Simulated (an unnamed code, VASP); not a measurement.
**NdSbTe in two plane-wave programs**

Wanted: the spread between two codes on one cell, functional and k mesh.

Calculated with the unnamed code; plane waves, with VASP 6.6.1 beside it; single point at PBEsol, single point at LDA and single point at PBEsol, DFT+U.

In doubt: a part-filled 4f shell, where there is one, can sit in one of many states, so energies may not be the lowest and differences between runs may mislead; derivatives with an open 4f shell can jump between states, which bears on forces and vibrations.

## Step 1: The structure

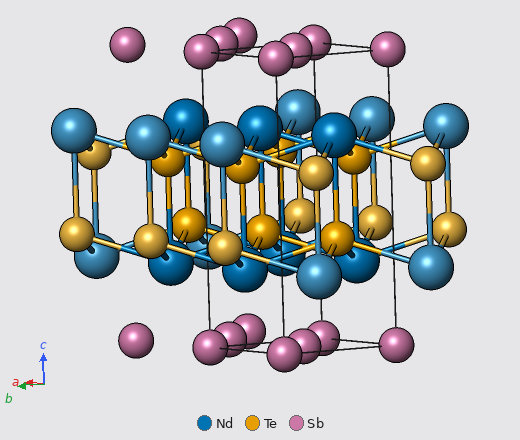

The cell as given, from a free direction (neodymium blue, tellurium orange, antimony pink). 2×1×1 cells are drawn. Some periodic images of atoms are drawn too.

## Step 2: VASP: single point, PBEsol

A single point gives forces, pressure and levels at one fixed geometry, so differences don't come from the geometry; what else differs is listed under the comparison.

Lines of VASP's logs that name or quote its potential files are left out.

INCAR reads:

```
SYSTEM = NdSbTe
PREC = Accurate
ENCUT = 440
EDIFF = 1E-05
NELM = 150
ISMEAR = 0
SIGMA = 0.05
LREAL = .FALSE.
ALGO = Normal
GGA = PS
NBANDS = 34
ISPIN = 2
MAGMOM = 3 -3 0 0 0 0
LMAXMIX = 6
AMIX = 0.2
BMIX = 1E-04
AMIX_MAG = 0.8
BMIX_MAG = 1E-04
LORBIT = 11
LWAVE = .FALSE.
LCHARG = .FALSE.
KPAR = 4
```

POSCAR reads:

```
NdSbTe
1.0
    4.3425607900      0.0000000000      0.0000000000
    0.0000000000      4.3425607900      0.0000000000
    0.0000000000      0.0000000000      9.5987662200
Nd Te Sb
2 2 2
Direct
    0.5000000000      0.0000000000      0.2747212500
    0.0000000000      0.5000000000      0.7252787500
    0.5000000000      0.0000000000      0.6246897300
    0.0000000000      0.5000000000      0.3753102700
    0.5000000000      0.5000000000      0.0000000000
    0.0000000000      0.0000000000      0.0000000000
```

KPOINTS reads:

```
Automatic mesh
0
Gamma
6 6 2
0 0 0
```

The projector-augmented-wave data sets are Nd, Te and Sb (PBE family, release 64).

Run with:

```bash
$ mpirun -np 4 vasp_std
```

Numbers of over 12 decimals in the logs are rounded to 6 here.

The log of the run:

```text
[banner, memory and clock lines left out]
running    4 mpi-ranks, on    1 nodes
 distrk:  each k-point on    1 cores,    4 groups
 distr:  one band on    1 cores,    1 groups

 POSCAR found type information on POSCAR NdTeSb
 POSCAR found :  3 types and       6 ions
|                                                                             |
|               ----> ADVICE to this user running VASP <----                  |
|                                                                             |
|     You enforced a specific xc type in the INCAR file but a different       |
|     [... a line on the potential file left out ...]
|     I HOPE YOU KNOW WHAT YOU ARE DOING!                                     |
|                                                                             |

 LDA part: xc-table for (Slater+PW92), standard interpolation
 POSCAR, INCAR and KPOINTS ok, starting setup
 FFT: planning ... GRIDC
 FFT: planning ... GRID_SOFT
 FFT: planning ... GRID
 WAVECAR not read
 entering main loop
       N       E                     dE             d eps       ncg     rms          rms(c)
DAV:   1     0.534231929579E+03    0.53423E+03   -0.15343E+04  2832   0.239E+03
DAV:   2     0.845054612747E+02   -0.44973E+03   -0.43432E+03  3608   0.409E+02
DAV:   3    -0.213429291056E+02   -0.10585E+03   -0.99737E+02  4832   0.251E+02
DAV:   4    -0.343277098597E+02   -0.12985E+02   -0.12216E+02  5270   0.982E+01
DAV:   5    -0.358185908148E+02   -0.14909E+01   -0.14236E+01  5106   0.255E+01    0.411E+01
DAV:   6    -0.443514716326E+02   -0.85329E+01   -0.40720E+01  5264   0.778E+01    0.704E+01
DAV:   7    -0.359545286363E+02    0.83969E+01   -0.13007E+01  5200   0.799E+01    0.376E+01
DAV:   8    -0.363463442922E+02   -0.39182E+00   -0.39089E+00  5388   0.146E+01    0.274E+01
DAV:   9    -0.364789919622E+02   -0.13265E+00   -0.12885E+00  5192   0.118E+01    0.151E+01
DAV:  10    -0.366938642739E+02   -0.21487E+00   -0.22445E-01  5264   0.563E+00    0.979E+00
DAV:  11    -0.366188545094E+02    0.75010E-01   -0.15638E-01  5344   0.528E+00    0.543E+00
DAV:  12    -0.365539883706E+02    0.64866E-01   -0.68698E-02  5422   0.380E+00    0.443E+00
DAV:  13    -0.365418165345E+02    0.12172E-01   -0.97623E-03  5264   0.106E+00    0.385E+00
DAV:  14    -0.365163407756E+02    0.25476E-01   -0.20645E-02  5312   0.227E+00    0.242E+00
DAV:  15    -0.365049653898E+02    0.11375E-01   -0.14788E-02  5390   0.189E+00    0.149E+00
DAV:  16    -0.365025125104E+02    0.24529E-02   -0.40847E-03  5406   0.873E-01    0.108E+00
DAV:  17    -0.365008807198E+02    0.16318E-02   -0.42708E-03  5136   0.894E-01    0.611E-01
DAV:  18    -0.365007886071E+02    0.92113E-04   -0.20425E-03  5038   0.360E-01    0.249E-01
DAV:  19    -0.365008348691E+02   -0.46262E-04   -0.34633E-04  5144   0.247E-01    0.915E-02
DAV:  20    -0.365008618262E+02   -0.26957E-04   -0.34853E-04  5280   0.272E-01    0.776E-02
DAV:  21    -0.365008491958E+02    0.12630E-04   -0.45739E-05  3392   0.732E-02    0.609E-02
DAV:  22    -0.365008329483E+02    0.16248E-04   -0.29417E-05  3124   0.962E-02    0.270E-02
DAV:  23    -0.365008298550E+02    0.30933E-05   -0.58243E-06  2400   0.648E-02
   1 F= -.36500830E+02 E0= -.36499055E+02  d E =-.354908E-02  mag=    -0.0000
```

Parts of OUTCAR (step 2):

```text
ion  position               nearest neighbor table
   1  0.500  0.000  0.275-   4 3.22   4 3.22   4 3.22   4 3.22   3 3.36   5 3.42   6 3.42   6 3.42
                             5 3.42
   2  0.000  0.500  0.725-   3 3.22   3 3.22   3 3.22   3 3.22   4 3.36   6 3.42   6 3.42   5 3.42
                             5 3.42
   3  0.500  0.000  0.625-   2 3.22   2 3.22   2 3.22   2 3.22   1 3.36
   4  0.000  0.500  0.375-   1 3.22   1 3.22   1 3.22   1 3.22   2 3.36
   5  0.500  0.500  0.000-   6 3.07   6 3.07   6 3.07   6 3.07   2 3.42   2 3.42   1 3.42   1 3.42

  LATTYP: Found a simple tetragonal cell.
 ALAT       =     4.3425607900
 C/A-ratio  =     2.2103930570

 Subroutine GETGRP returns: Found 16 space group operations
 (whereof  8 operations were pure point group operations)

The static configuration has the point symmetry D_2d.
 The point group associated with its full space group is D_4h.

 Found     20 irreducible k-points:

   k-points           NKPTS =     20   k-points in BZ     NKDIM =     20   number of bands    NBANDS=     34

   dimension x,y,z NGX =    30 NGY =   30 NGZ =   70
   dimension x,y,z NGXF=    60 NGYF=   60 NGZF=  140

   ENCUT  =  440.0 eV  32.34 Ry    5.69 a.u.   7.43  7.43 16.42*2*pi/ulx,y,z

   NELECT =      50.0000    total number of electrons

 k-points in reciprocal lattice and weights: Automatic mesh
   0.00000000  0.00000000  0.00000000       0.014
   0.16666667  0.00000000  0.00000000       0.056
   0.33333333  0.00000000  0.00000000       0.056
   0.50000000  0.00000000  0.00000000       0.028
   0.16666667  0.16666667  0.00000000       0.056
   0.33333333  0.16666667  0.00000000       0.111
   0.50000000  0.16666667  0.00000000       0.056
   0.33333333  0.33333333  0.00000000       0.056
   0.50000000  0.33333333  0.00000000       0.056
[...]
0.50000000  0.33333333  0.50000000       0.056
   0.50000000  0.50000000  0.50000000       0.014

 average (electrostatic) potential at core
       1 -55.0224       2 -55.0224       3 -87.3881       4 -87.3881       5 -86.0787
       6 -86.0787

 E-fermi :   5.9581

 spin component 1
 k-point     1 :       0.0000    0.0000    0.0000
  band No.  band energies     occupation
    ...
     21       5.5052      1.00000
     22       5.7486      1.00000
     23       5.8496      0.99893
     24       5.8496      0.99893
     25       5.8929      0.96731
     26       6.2076      0.00000
     27       6.2381      0.00000
     28       6.4391      0.00000
     29       6.4391      0.00000
     30       6.7889      0.00000
    ...

 k-point     2 :       0.1667    0.0000    0.0000
  band No.  band energies     occupation
    ...
     21       5.6205      1.00000
     22       5.7533      1.00000
     23       5.7659      1.00000
     24       5.8375      0.99968
     25       5.9397      0.69854
     26       6.1138      0.00001
     27       6.2835      0.00000
     28       6.2874      0.00000
     29       6.5514      0.00000
     30       7.3741      0.00000
    ...

 k-point     3 :       0.3333    0.0000    0.0000
  band No.  band energies     occupation
    ...
     21       5.3423      1.00000
     22       5.5520      1.00000
     23       5.7732      1.00000
     24       5.7763      1.00000
     25       5.8023      0.99999
     26       6.0923      0.00007
     27       6.1628      0.00000
     28       6.3110      0.00000
     29       6.4753      0.00000
     30       6.9779      0.00000
    ...

 k-point     4 :       0.5000    0.0000    0.0000
  band No.  band energies     occupation
    ...
     22       5.3132      1.00000
     23       5.7177      1.00000
     24       5.7904      1.00000
     25       5.8597      0.99730
     26       5.9509      0.58110
     27       6.0261      0.02729
     28       6.1586      0.00000
     29       6.2359      0.00000
     30       6.3956      0.00000
     31       6.5679      0.00000
    ...

 k-point     5 :       0.1667    0.1667    0.0000
  band No.  band energies     occupation
    ...
     21       5.6378      1.00000
     22       5.7145      1.00000
     23       5.7471      1.00000
     24       5.8522      0.99863
     25       5.8826      0.98363
     26       6.0696      0.00081
     27       6.1709      0.00000
     28       6.3908      0.00000
     29       6.5207      0.00000
     30       6.8765      0.00000
    ...

 k-point     6 :       0.3333    0.1667    0.0000
  band No.  band energies     occupation
    ...
     21       5.2873      1.00000
     22       5.4360      1.00000
     23       5.7162      1.00000
     24       5.7598      1.00000
     25       5.8719      0.99263
     26       6.1272      0.00000
     27       6.1464      0.00000
     28       6.2732      0.00000
     29       6.3496      0.00000
     30       6.9701      0.00000
    ...

  Total       -3.1164111     -3.1164111     -4.0736826      0.0000000      0.0000000     -0.0000000
  in kB      -27.5840545    -27.5840545    -36.0570789      0.0000000      0.0000000     -0.0000000
  external PRESSURE =     -30.4083960 kB  Pullay stress =       0.0000000 kB

  energy-cutoff  :      440.00
  volume of cell :      181.01
      direct lattice vectors                 reciprocal lattice vectors
     4.342560790  0.000000000  0.000000000     0.230278872  0.000000000  0.000000000
     0.000000000  4.342560790  0.000000000     0.000000000  0.230278872  0.000000000
     0.000000000  0.000000000  9.598766220     0.000000000  0.000000000  0.104180056

 POSITION                                       TOTAL-FORCE (eV/Angst)
 -----------------------------------------------------------------------------------
      2.17128      0.00000      2.63699         0.000000     -0.000000      0.185662
      0.00000      2.17128      6.96178         0.000000      0.000000     -0.185662
      2.17128      0.00000      5.99625         0.000000     -0.000000      0.217969
      0.00000      2.17128      3.60252         0.000000      0.000000     -0.217969
      2.17128      2.17128      0.00000         0.000000     -0.000000      0.000000
      0.00000      0.00000      0.00000        -0.000000      0.000000      0.000000
 -----------------------------------------------------------------------------------
    total drift:                                0.000000      0.000000      0.000000

  FREE ENERGIE OF THE ION-ELECTRON SYSTEM (eV)
  ---------------------------------------------------
  free  energy   TOTEN  =       -36.5008298550 eV

  energy  without entropy=      -36.4972807778  energy(sigma->0) =      -36.49905532

 total charge
# of ion       s       p       d       f       tot
--------------------------------------------------
    1        1.967   5.399   0.457   3.235  11.058
    2        1.967   5.399   0.457   3.235  11.058
    3        1.355   2.061   0.018   0.000   3.434
    4        1.355   2.061   0.018   0.000   3.434
    5        1.178   1.209   0.031   0.000   2.418
    6        1.178   1.209   0.031   0.000   2.418
--------------------------------------------------
tot          9.000  17.338   1.012   6.471  33.821

 magnetization (x)
# of ion       s       p       d       f       tot
--------------------------------------------------
    1       -0.011  -0.118   0.046   3.125   3.041
    2        0.011   0.118  -0.046  -3.125  -3.041
    3        0.002   0.046  -0.002   0.000   0.046
    4       -0.002  -0.046   0.002   0.000  -0.046
    5        0.000   0.000   0.000   0.000   0.000
    6        0.000   0.000   0.000   0.000   0.000
--------------------------------------------------
tot          0.000   0.000   0.000   0.000   0.000

[... 1 further part left out ...]
```

The run ends at a pressure of -3.04 GPa, with forces up to 0.22 eV/Å.

(Part 1 of 3 ends here.)

[Lines on the potential files, build, host, timing and source positions are cut from VASP's logs without a mark.]

[Logs are printed without paths, hosts, clocks, repeated set-up lines and the standing remarks that a program may print on its own settings, such as how far it seeks lower states.]

[Hosts, paths, dates, database ids (printed as entryN), source tags and the programs' standing remarks are cut or masked in the printed files.]
